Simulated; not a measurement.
# ZrO2 (Pca2_1): V_O (site 2), q = +1

One charge state (+1) of a vacancy in ZrO2 (Pca2_1), run in a cell of 96 host atoms with 1 O taken out.

Method: plane-wave PAW DFT, PBEsol; relaxation and single points of a defect supercell at fixed charge in a uniform background.

### Step 1. Starting point

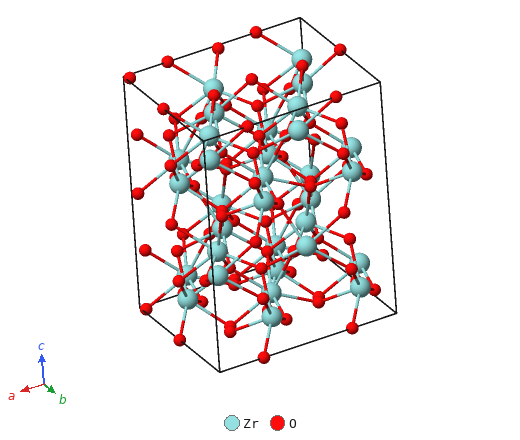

Start, viewed slightly off an axis; zirconium light teal, oxygen red. Bonds to atoms that aren't drawn are left out. Some periodic images of atoms are drawn too.

The cell holds 95 atoms: 32 Zr and 63 O. Its edges and angles: a = 10.514 Å, b = 11.386 Å, c = 10.141 Å, α = 90.0°, β = 90.0°, γ = 62.5°. It derives from ZrO2 (space group Pca2_1). Nearest the centre at fractional (0.269, 0.731, 0.500): Zr4 at 2.13 Å, Zr32 at 2.13 Å, Zr29 at 2.24 Å, Zr1 at 2.25 Å, O41 at 2.53 Å, O33 at 2.54 Å, O9 at 2.54 Å, O90 at 2.66 Å. The cell carries charge +1.

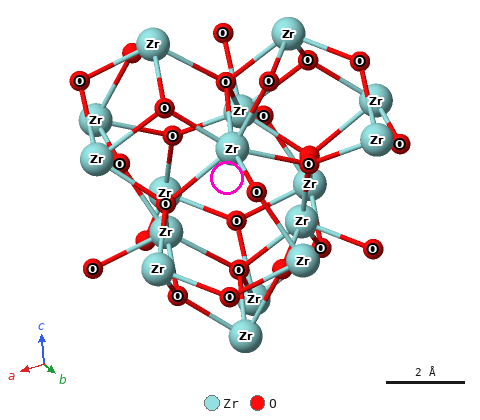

The atoms within 5 Å of the centre. A ring marks the centre wherever it is empty.

Screening for the image-charge correction: ε∞ = (5.41, 5.73, 5.43), ε0 = (22.67, 29.02, 27.41), from a response run on this crystal (DFPT, PBEsol) at that run's own cell.

The cell's shortest repeat is 10.1 Å.

The run is spin-polarised, with the moment locked to 1 μB.

### Step 2. Geometry, PBEsol

Each atom starts 0.05 Å or so off its site in a random direction. Forces are taken at one point at (¼, ¼, ¼). The cell holds 1 electron fewer than the neutral one, with a uniform background that keeps it neutral on the whole. The electron count is odd, so at least one spin is unpaired; this run locks the moment at 1 μB.

The input, qp1_M1.relax/input.yaml:

```yaml
crystal:
  lattice:
    - [5.25687232, 0.0, 0.0]
    - [5.25687232, 10.1001496, 0.0]
    - [0.0, 0.0, 5.07055471]
  atoms:
    - { symbol: Zr, position: [0.16486166, 0.86641349, 0.74732522] }
    - { symbol: Zr, position: [0.66486166, 0.36641349, 0.74732522] }
    - { symbol: Zr, position: [0.39768863, 0.13358651, 0.74732522] }
    - { symbol: Zr, position: [0.89768863, 0.63358651, 0.74732522] }
    - { symbol: Zr, position: [0.33513834, 0.63358651, 0.24732522] }
    - { symbol: Zr, position: [0.83513834, 0.13358651, 0.24732522] }
    - { symbol: Zr, position: [0.10231137, 0.36641349, 0.24732522] }
    - { symbol: Zr, position: [0.60231137, 0.86641349, 0.24732522] }
    - { symbol: O, position: [0.500915, 0.73094175, 0.50007719] }
    - { symbol: O, position: [1.000915, 0.23094175, 0.50007719] }
    - { symbol: O, position: [0.40211746, 0.96502243, 0.60859858] }
    - { symbol: O, position: [0.90211746, 0.46502243, 0.60859858] }
    - { symbol: O, position: [0.33216231, 0.53497757, 0.60859858] }
    - { symbol: O, position: [0.83216231, 0.03497757, 0.60859858] }
    - { symbol: O, position: [0.4627985, 0.26905825, 0.50007719] }
    - { symbol: O, position: [0.9627985, 0.76905825, 0.50007719] }
    - { symbol: O, position: [0.16783769, 0.96502243, 0.10859858] }
    - { symbol: O, position: [0.66783769, 0.46502243, 0.10859858] }
    - { symbol: O, position: [-0.000915, 0.76905825, 7.719e-05] }
    - { symbol: O, position: [0.499085, 0.26905825, 7.719e-05] }
    - { symbol: O, position: [0.09788254, 0.53497757, 0.10859858] }
    - { symbol: O, position: [0.59788254, 0.03497757, 0.10859858] }
    - { symbol: O, position: [0.0372015, 0.23094175, 7.719e-05] }
    - { symbol: O, position: [0.5372015, 0.73094175, 7.719e-05] }
  supercell: [2, 1, 2]
  defects: [{ vacancy: 47 }]
total_charge: 1
basis:
  ecutwfc: 420
  xc_grid: 2
hamiltonian:
  xc: pbesol
  pseudopotentials: { kind: paw, paw: { folder: soft_1 }, xc_functional: pbe }
kpoints:
  mp_grid: { grid: [1, 1, 1], shift: [0.25, 0.25, 0.25] }
magnetization:
  spin_polarized: true
  initial_magnetization: 1
  spin_locking: { lock_magnetization: hard }
scf:
  occupations: { method: fixed }
  max_iter: 60
output:
  forces: true
  charged_corrections:
    epsilon: [5.41, 5.73, 5.43]
    static_epsilon: [22.67, 29.02, 27.41]
relax:
  f_tol: 0.02
  max_steps: 80
  random_displacement: { amplitude: 0.05, seed: 4618 }
checkpoint:
  write: "../qp1_M1.relax.run"
  compress: false
  write_wavefunctions: true
  write_every: 100000
```

Started as:

```sh
> dft run input.yaml --threads 8 --pin off --max-ram 15073MiB --backend cpu --events-out ev --progress --plain --runs-dir out
```

Numbers of over 12 decimals in the logs are rounded to 6 here.

What it wrote:

```text
[... repeated set-up lines and file paths are left out, and long positions are rounded to six places ...]
Engine: dft, aarch64-unknown-linux-gnu
Pseudopotentials: kind: paw
Pseudopotential: Zr, paw, valence charge 12, recommended cutoff 420 eV (normal), soft_1/Zr.paw
Pseudopotential: O, paw, valence charge 6, recommended cutoff 420 eV (normal), soft_1/O.paw
Functional definition: PBEsol
  exchange = pbesol_x
  correlation = pbesol_c
Crystal: 95 atoms, lattice volume = 1076.888 Å³
Basis set: ecut = 420 eV, 21045 PW (Γ), exchange–correlation on 144×160×144 points (8 copies of the dense FFT grid, shifted against one another)
Bands: 476, of which v1, the nominal top of the filled ones, is band 381 counted from 1 (380 counted from 0)
Symmetry: 1 space group operations
k-points: 1
Non-local potential: Zr, projectors of the file, l = 0: 3, l = 1: 2, l = 2: 2, l = 3: 1
Non-local potential: O, projectors of the file, l = 0: 2, l = 1: 2, l = 2: 1
PAW form: soft (Blöchl's): semilocal exchange-correlation on the pseudo side does not see the compensation charge
PAW frozen core: Zr, regenerated for the run's functional, and the local potential with it (the file was generated under x = pbe(κ = 0.804, μ = 0.219515), c = pbe(β = 0.066725))
PAW frozen core: O, regenerated for the run's functional, and the local potential with it (the file was generated under x = pbe(κ = 0.804, μ = 0.219515), c = pbe(β = 0.066725))
PAW one-centre angular grid: Zr, 590 points (default); XC on 64 Gauss nodes
PAW one-centre angular grid: O, 110 points (default); XC on 64 Gauss nodes
Initial density: superposition of atomic densities (chi_scale 0.1, normalization cell, long waves kept (reshape's long-wave potential 0.27 eV rms))
Starting moments: Σ|m| = 1 μB on 95 of 95 sites
Initial wavefunctions: pseudopotential atomic-orbital guess
Functional: x = pbesol(κ = 0.804, μ = 0.123457), c = pbesol(β = 0.046)
SCF iter   1: F=—  HF=-167633.516419 eV  |F-HF|=—  |Δ(HF+E_count)|=         —  Δρ=2.71e-2 (↑2.67e-2 ↓2.71e-2)  dr2=2.69e1  dr2_m=5.93e-2  M=1.000 μB ∫|m|=1.056 μB  β_m=0.30  ethr=3.10e-3  ⟨swp⟩=4.0  Hψ=2906  notcnv=0  defer=184
preconditioner: auto → Resta (q_TF=auto, 2.575 Å⁻¹)  ε∞=4.2  [insulator: Δε(μ)=0.939 eV  Ē_g=16.716 eV  n_scr=320 (ndim 8)  ℏωp=29.9 eV  f_vac=0.000  ε∞_Penn≈4.2]
spin=Collinear: Resta preconditioning applied to the charge; magnetization (m = ρ↑ − ρ↓) channel mixes plain (no charge-response kernel on spin).
SCF iter   2: F=—  HF=-167632.036043 eV  |F-HF|=—  |Δ(HF+E_count)|=    1.48e0  Δρ=1.99e-2 (↑1.97e-2 ↓1.99e-2)  dr2=1.38e1  dr2_m=3.37e-2  M=1.000 μB ∫|m|=1.052 μB  β_m=0.65  ethr=3.10e-3  ⟨swp⟩=2.0  Hψ=1021  notcnv=0  defer=186
SCF iter   3: F=—  HF=-167631.052813 eV  |F-HF|=—  |Δ(HF+E_count)|=   9.83e-1  Δρ=6.10e-3 (↑5.92e-3 ↓6.10e-3)  dr2=1.70e0  dr2_m=8.50e-4  M=1.000 μB ∫|m|=1.050 μB  β_m=0.60  ethr=1.81e-3  ⟨swp⟩=3.0  Hψ=1165  notcnv=0  defer=187
SCF iter   4: F=—  HF=-167630.826543 eV  |F-HF|=—  |Δ(HF+E_count)|=   2.26e-1  Δρ=1.75e-3 (↑1.75e-3 ↓1.75e-3)  dr2=1.02e-1  dr2_m=1.51e-4  M=1.000 μB ∫|m|=1.042 μB  β_m=0.76  ethr=2.23e-4  ⟨swp⟩=2.5  Hψ=1401  notcnv=0  defer=187
SCF iter   5: F=—  HF=-167630.874354 eV  |F-HF|=—  |Δ(HF+E_count)|=   4.78e-2  Δρ=8.78e-4 (↑8.72e-4 ↓8.78e-4)  dr2=2.79e-2  dr2_m=1.71e-5  M=1.000 μB ∫|m|=1.038 μB  β_m=0.71  ethr=1.35e-5  ⟨swp⟩=2.5  Hψ=1306  notcnv=0  defer=187
SCF iter   6: F=—  HF=-167630.874850 eV  |F-HF|=—  |Δ(HF+E_count)|=   4.96e-4  Δρ=3.73e-4 (↑3.58e-4 ↓3.73e-4)  dr2=4.62e-3  dr2_m=3.85e-6  M=1.000 μB ∫|m|=1.037 μB  β_m=0.68  ethr=3.67e-6  ⟨swp⟩=2.5  Hψ=1282  notcnv=0  defer=187
SCF iter   7: F=—  HF=-167630.877106 eV  |F-HF|=—  |Δ(HF+E_count)|=   2.26e-3  Δρ=9.27e-5 (↑9.15e-5 ↓9.27e-5)  dr2=2.80e-4  dr2_m=4.95e-7  M=1.000 μB ∫|m|=1.037 μB  β_m=0.83  ethr=6.07e-7  ⟨swp⟩=2.0  Hψ=1311  notcnv=0  defer=187
SCF iter   8: F=—  HF=-167630.877391 eV  |F-HF|=—  |Δ(HF+E_count)|=   2.85e-4  Δρ=3.47e-5 (↑3.44e-5 ↓3.47e-5)  dr2=4.55e-5  dr2_m=2.84e-8  M=1.000 μB ∫|m|=1.037 μB  β_m=0.78  ethr=3.67e-8  ⟨swp⟩=2.0  Hψ=1183  notcnv=0  defer=187
SCF iter   9: F=—  HF=-167630.877399 eV  |F-HF|=—  |Δ(HF+E_count)|=   7.86e-6  Δρ=1.70e-5 (↑1.68e-5 ↓1.70e-5)  dr2=1.06e-5  dr2_m=6.67e-9  M=1.000 μB ∫|m|=1.037 μB  β_m=0.70  ethr=1.31e-9  ⟨swp⟩=4.0  Hψ=2696  notcnv=0
SCF iter  10: F=-167630.877399 eV  HF=-167630.877399 eV  |F-HF|=1.77e-7  |Δ(HF+E_count)|=   2.35e-7  Δρ=3.85e-6 (↑3.85e-6 ↓3.84e-6)  dr2=5.51e-7  dr2_m=1.67e-9  M=1.000 μB ∫|m|=1.037 μB  ethr=1.31e-9  ⟨swp⟩=3.0  Hψ=2100  notcnv=0
SCF 1 converged in 10 iterations: F = -167630.877399 eV  dr2 = 5.51e-7
  greatest PAW one-centre occupation: 0.996 electrons in one spin orbital (limit 2), on the Zr atom at site 1 (counted from 0), in its partial waves of l = 0
relax step   1: F+E_penalty+E_count = -167630.87739897 eV  Δ(F+E_penalty+E_count) = +0.000e0 eV  max|allowed force component| = 3.037e0 eV/Å  Δτ_max = 0.0000 Å  (10 SCF iters, dr2 threshold 1.00e-5 eV, accepted)
[... the SCF cycles and remarks between the steps are left out from here to the last step ...]
relax step   2: F+E_penalty+E_count = -167632.77805279 eV  Δ(F+E_penalty+E_count) = -1.901e0 eV  max|allowed force component| = 1.188e0 eV/Å  Δτ_max = 0.1946 Å  (7 SCF iters, dr2 threshold 1.00e-4 eV, accepted)
relax step   3: F+E_penalty+E_count = -167633.51824070 eV  Δ(F+E_penalty+E_count) = -7.402e-1 eV  max|allowed force component| = 1.300e-1 eV/Å  Δτ_max = 0.0926 Å  (6 SCF iters, dr2 threshold 8.82e-5 eV, accepted)
relax step   4: F+E_penalty+E_count = -167633.53245977 eV  Δ(F+E_penalty+E_count) = -1.422e-2 eV  max|allowed force component| = 9.963e-2 eV/Å  Δτ_max = 0.0755 Å  (7 SCF iters, dr2 threshold 1.06e-6 eV, accepted)
relax step   5: F+E_penalty+E_count = -167633.53534816 eV  Δ(F+E_penalty+E_count) = -2.888e-3 eV  max|allowed force component| = 1.062e-1 eV/Å  Δτ_max = 0.0440 Å  (7 SCF iters, dr2 threshold 6.20e-7 eV, accepted)
relax step   6: F+E_penalty+E_count = -167633.53790639 eV  Δ(F+E_penalty+E_count) = -2.558e-3 eV  max|allowed force component| = 1.669e-2 eV/Å  Δτ_max = 0.0232 Å  (5 SCF iters, dr2 threshold 6.62e-6 eV, accepted)
iter 1 solved again at ethr=9.35e-11 eV; its pass at ethr=3.10e-3 eV (dr2=7.12e-7 eV) is discarded
SCF iter   1: F=—  HF=-167633.537907 eV  |F-HF|=—  |Δ(HF+E_count)|=         —  Δρ=4.69e-6 (↑4.58e-6 ↓4.69e-6)  dr2=7.12e-7  dr2_m=3.41e-9  M=1.000 μB ∫|m|=1.034 μB  β_m=0.30  ethr=9.35e-11  ⟨swp⟩=1.0  Hψ=2317  notcnv=0  defer=176
SCF iter   2: F=—  HF=-167633.537907 eV  |F-HF|=—  |Δ(HF+E_count)|=   3.32e-9  Δρ=2.66e-6 (↑2.57e-6 ↓2.66e-6)  dr2=2.32e-7  dr2_m=2.08e-9  M=1.000 μB ∫|m|=1.034 μB  β_m=0.44  ethr=9.35e-11  ⟨swp⟩=2.0  Hψ=1019  notcnv=0  defer=176
SCF iter   3: F=-167633.537907 eV  HF=-167633.537907 eV  |F-HF|=3.56e-8  |Δ(HF+E_count)|=   8.44e-8  Δρ=1.32e-6 (↑1.24e-6 ↓1.32e-6)  dr2=6.62e-8  dr2_m=6.18e-10  M=1.000 μB ∫|m|=1.034 μB  ethr=1.31e-11  ⟨swp⟩=3.5  Hψ=2084  notcnv=0
SCF 7 converged in 3 iterations: F = -167633.537907 eV  dr2 = 6.62e-8
relax step   7: F+E_penalty+E_count = -167633.53790669 eV  Δ(F+E_penalty+E_count) = -2.999e-7 eV  max|allowed force component| = 1.671e-2 eV/Å  Δτ_max = 0.0000 Å  (3 SCF iters, accepted)
NSCF: frozen V_eff on 1 k-points
the band table was solved once a step of the walk had ended and its energy, with any forces and stress, was formed, with the checks that follow a solve (3870 applications of the Hamiltonian). They found nothing against the state; [...]
SCF converged after 3 iterations
Magnetization: 1.0000 μB (381.0000 up, 380.0000 down)
Absolute magnetization: 1.0384 μB (∫|ρ↑−ρ↓|, with the PAW one-centre terms)
Spin contamination: 0.0020 ħ² per cell (⟨S²⟩ above its minimum at these occupations)
Per-site moments (μB) at R_I (Å): [(0.030466, 0.822235), (0.0001521, 0.835877), (0.0003765, 0.839938), [... 92 left out ...]
Free energy (F): -167633.537907 eV
Harris-Foulkes:  -167633.537907 eV  (|F-HF|=3.56e-8)
Internal energy: -167633.537907 eV  (E = F + TS)
E sigma→0 (E₀):  -167633.537907 eV
Fermi energy:    13.257051 (↑ 13.257051, ↓ 10.930819) eV
--- Per-component energies (eV) ---
  E_band       = -2500.418270
  E_kinetic    = 20762.958926
  E_local      = -36977.001649  (includes V_loc(G=0)·N_el)
  E_nonlocal   = 5664.804260
  E_hartree    = 12707.926566
  E_xc         = -9419.864139
  E_vxc        = -11616.023399  (∫ρ·V_xc dr)
  E_paw        = -102979.071221  (= ΣΔE_a)
  E_vpaw       = -5751.053226  (= ΣTr[D̂ρ^β])
  E_aug_tail   = 0.048096  (compensation charges beyond the density's cutoff)
  E_ewald      = -57400.864957
  E_core_change = 7.526210  (= ΣΔE_core)
  E_smearing   = -0.000000  (= −TS)
  E_closure    = -0.000000  (closes the sum)
  E_deformation_potential = 21.083175  (in the stress; not in F)
  Σ components = -167633.537907   (vs F -167633.537907, Δ=0.00e0)
--- Forces (eV/Å), atoms counted from 1 ---
  atom   1  Zr     0.00179199    -0.00179481     0.00832881
  atom   2  Zr     0.00259523     0.00014093    -0.00115507
  [... 1 atom left out ...]
  atom   4  Zr    -0.00831758     0.00958750    -0.00297219
  [... 4 atoms left out ...]
  atom   9  O     -0.00655780    -0.01067942    -0.00838081
  [... 19 atoms left out ...]
  atom  29  Zr     0.00438302    -0.00065904    -0.00911062
  [... 2 atoms left out ...]
  atom  32  Zr     0.00299191     0.00778794    -0.01221659
  atom  33  O      0.00182957    -0.00405665     0.00180088
  [... 7 atoms left out ...]
  atom  41  O     -0.01067363     0.00369612     0.00164555
  [... 1 atom left out ...]
  atom  43  O     -0.01670792     0.00675679     0.00297569
  [... 46 atoms left out ...]
  atom  90  O      0.00983583    -0.00027167    -0.00139383
  [... 1 atom left out ...]
  atom  92  O     -0.00239964    -0.00193215     0.00539594
  [... 3 atoms left out ...]
  max |Σ_I F_I| component: 1.21e-4 eV/Å
--- Charged-cell corrections in eV (Makov–Payne, q = +1.000 e, ε = [22.670, 29.020, 27.410]) ---
  F (periodic)     = -167633.537907  (uncorrected; the corrections below are reported, never added to it)
  E_corr1          = +0.076570  (monopole, q²α_M/2ε̄L, of the cell on which ε is isotropic)
  F Makov-Payne    = -167633.461337  (F + E_corr1; no measured alignment; for a localised charge, not one spread in a band: unchecked)
  no potential alignment in this run, which stands beside a crystal: run the host's input off dft write-host-input, and read the two finished runs by dft place-levels (neither reads a slab, a wire or a sheet, whose cell leaves a vacuum)
--- Band table (eV) ---
  k-point 0 ↑: bands = ["-36.4024", "-36.3467", "-36.3413", "-36.3376", [... 468 left out ...] "17.8270", "17.8689", "17.9111", "17.9573"]
  k-point 0 ↓: bands = ["-36.3979", "-36.3425", "-36.3392", "-36.3346", [... 468 left out ...] "17.8339", "17.8905", "17.9348", "17.9849"]
--- Relaxed structure (7 steps of the walk, 7 accepted, 0 SCFs on fresh bases) ---
  F+E_penalty+E_count = -167633.53790669 eV   max|allowed force component| = 1.671e-2 eV/Å
  atoms:
    - { symbol: Zr, position: [0.075493, 0.873189, 0.372481] }
    - { symbol: Zr, position: [0.332128, 0.367194, 0.371696] }
    [... 1 atom left out ...]
    - { symbol: Zr, position: [0.455570, 0.630007, 0.370558] }
    [... 4 atoms left out ...]
    - { symbol: O, position: [0.251142, 0.728975, 0.263402] }
    [... 19 atoms left out ...]
    - { symbol: Zr, position: [0.164338, 0.625465, 0.632210] }
    [... 2 atoms left out ...]
    - { symbol: Zr, position: [0.304046, 0.873437, 0.628047] }
    - { symbol: O, position: [0.250561, 0.731636, 0.739599] }
    [... 7 atoms left out ...]
    - { symbol: O, position: [0.090616, 0.956898, 0.554649] }
    [... 1 atom left out ...]
    - { symbol: O, position: [0.013362, 0.761959, 0.500982] }
    [... 46 atoms left out ...]
    - { symbol: O, position: [0.494577, 0.770955, 0.500341] }
    [... 1 atom left out ...]
    - { symbol: O, position: [0.544139, 0.538735, 0.553272] }
    [... 3 atoms left out ...]
```

The job ended after 3.2 min (8 threads of Arm Neoverse V2, shared host; peak memory 5.5 GiB).

Step by step:

| step | energy less that of the first step (eV) | largest force component (eV/Å) |
| --- | --- | --- |
| 1 | 0.0000 | 3.0369 |
| 2 | -1.9007 | 1.1876 |
| 3 | -2.6408 | 0.1300 |
| 4 | -2.6551 | 0.0996 |
| 5 | -2.6579 | 0.1062 |
| 6 | -2.6605 | 0.0167 |
| 7 | -2.6605 | 0.0167 |

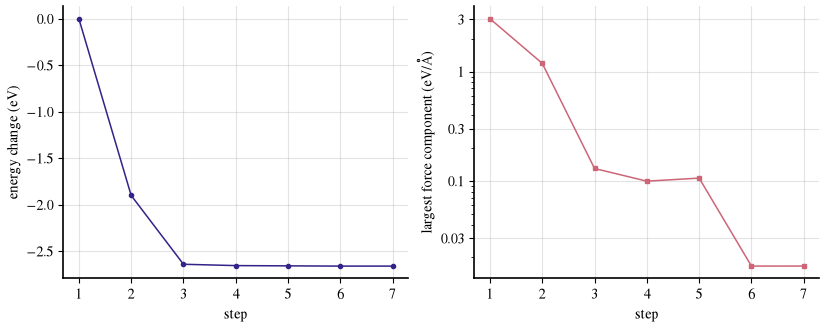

Energy and largest force along the relaxation.

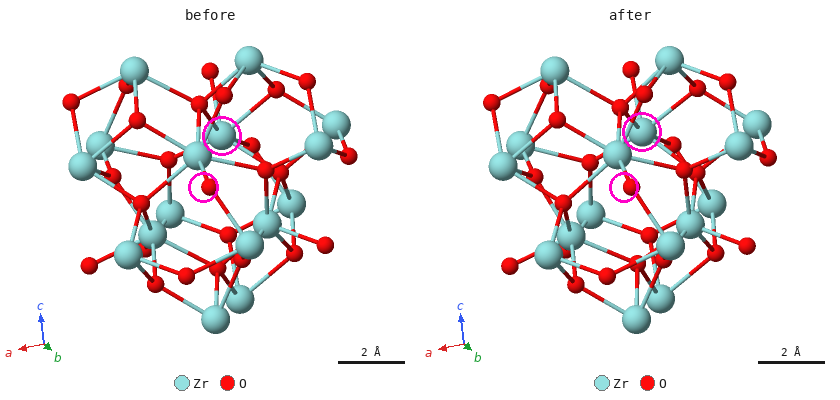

Before and after: the atoms that start within 5 Å of the centre. Zr29, which moves most, is ringed if it is among them. A ring with no atom in it marks the empty centre.

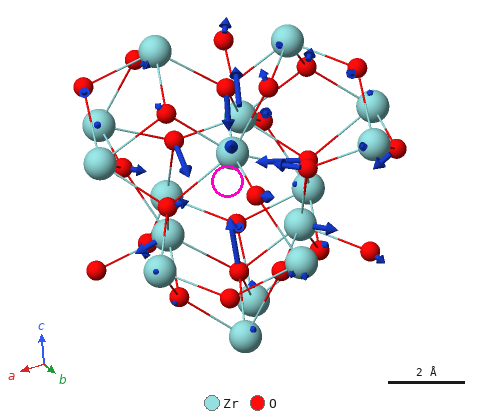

Displacements in the relaxation from the typed sites near the centre, exaggerated, the mean shift taken out; the longest in the cell stands for 0.14 Å. A ring marks the centre wherever it is empty.

The atoms that moved most (Å, from the sites as typed, ahead of the random displacement, the mean shift of all atoms taken out):

| atom | dx | dy | dz | length |
| --- | --- | --- | --- | --- |
| Zr29 | -0.074 | -0.083 | 0.088 | 0.142 |
| O9 | -0.001 | -0.021 | 0.137 | 0.139 |
| O43 | 0.111 | -0.073 | 0.011 | 0.133 |
| O42 | 0.042 | 0.087 | -0.071 | 0.119 |
| Zr32 | 0.070 | 0.070 | 0.046 | 0.109 |
| O33 | 0.007 | 0.006 | -0.104 | 0.105 |
| O41 | 0.030 | -0.083 | 0.005 | 0.088 |
| Zr1 | -0.035 | 0.068 | -0.010 | 0.077 |

The largest force component ends at 0.0167 eV/Å, within the tolerance of 0.02 eV/Å. The energy fell by 2.66 eV, counted from the randomly displaced start.

The atoms nearest to the centre after the run:

| atom | distance (Å) |
| --- | --- |
| Zr4 | 2.196 |
| Zr32 | 2.239 |
| Zr1 | 2.320 |
| Zr29 | 2.378 |
| O9 | 2.408 |
| O33 | 2.437 |
| O41 | 2.446 |
| O43 | 2.540 |

(Continued in part 2 of 2.)

[Logs are printed without paths, hosts, clocks, repeated set-up lines and the standing remarks that a program may print on its own settings, such as how far it seeks lower states.]

[Hosts, paths, dates, database ids (printed as entryN), source tags and the programs' standing remarks are cut or masked in the printed files.]

[A defect's name tells the site on which it was built; relaxed atoms can leave that site.]

[For some hosts the program warned that the k-mesh of the response run may be too coarse for force constants and the static dielectric constant; such warnings are not shown here.]
